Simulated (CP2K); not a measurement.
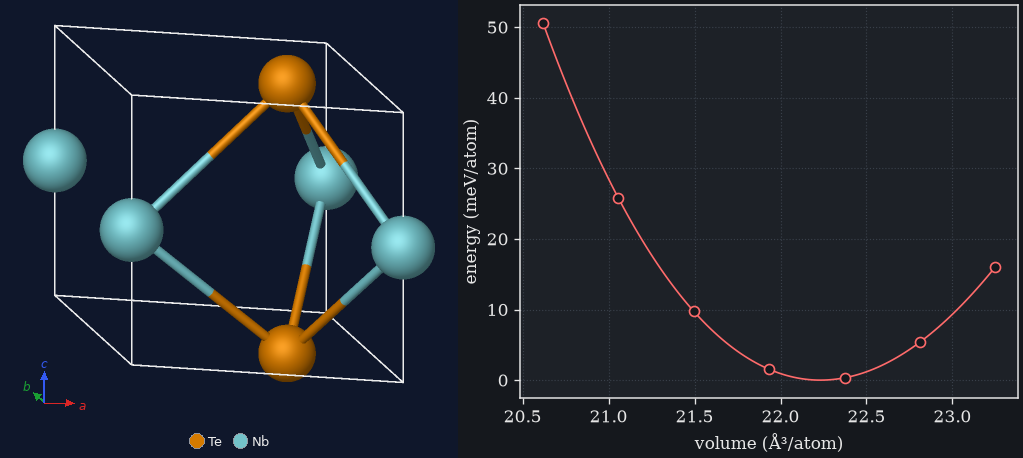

The figure shows the energy against volume for NbTe, space group P-6m2 (No. 187). The conventional cell is drawn beside the plot.

Structure:
```
CELL_PARAMETERS angstrom
3.70297 0.00000 0.00000
-1.85149 3.20687 0.00000
0.00000 0.00000 3.69421
ATOMIC_POSITIONS crystal
Te 0.66667 0.33333 0.00000
Nb 0.00000 0.00000 0.50000
```

Computed with CP2K 2026.2: DFT in Gaussian orbitals with a plane-wave density, no spin polarisation; energies at scaled volumes of the given cell, shape and fractions fixed, counted from the fit's minimum, third-order Birch-Murnaghan fit. Level: PBE.

```
         setting                                                                                                                         value
          k mesh                                                                                                                         8×8×7
     occupations                                                                                                                   Fermi–Dirac
  smearing width                                                                                                                       0.05 eV
      potentials                                                                                                   GTH PBE with UZH TZVP basis
  density cutoff                                                                                                                       6123 eV
program settings  ngrids 5, basis sets Te TZVP-MOLOPT-PBE-GTH-q6, basis sets Nb TZVP-MOLOPT-PBE-GTH-q13, cutoff ry 450 Ry, rel cutoff ry 60 Ry
```

From this curve and the settings, what does the calculation give for the pressure at the same points?

The pressure falls from 10.79 GPa at volume 20.62 Å³/atom to −4.84 GPa at 23.25 Å³/atom, and changes sign near 22.24 Å³/atom.

```csv
volume (Å³/atom),pressure (GPa)
20.62,10.79
21.06,7.41
21.50,4.38
21.93,1.67
22.37,-0.75
22.81,-2.91
23.25,-4.84
```

Caveats: shape and atomic fractions are frozen while scaling, which makes layered, chain and framework solids too stiff.

Time and hardware: the PBE equation of state behind this (2 atoms in its input) took 7.1 min of wall time on one thread of Arm Neoverse N1. The host was shared, so the time is rough.
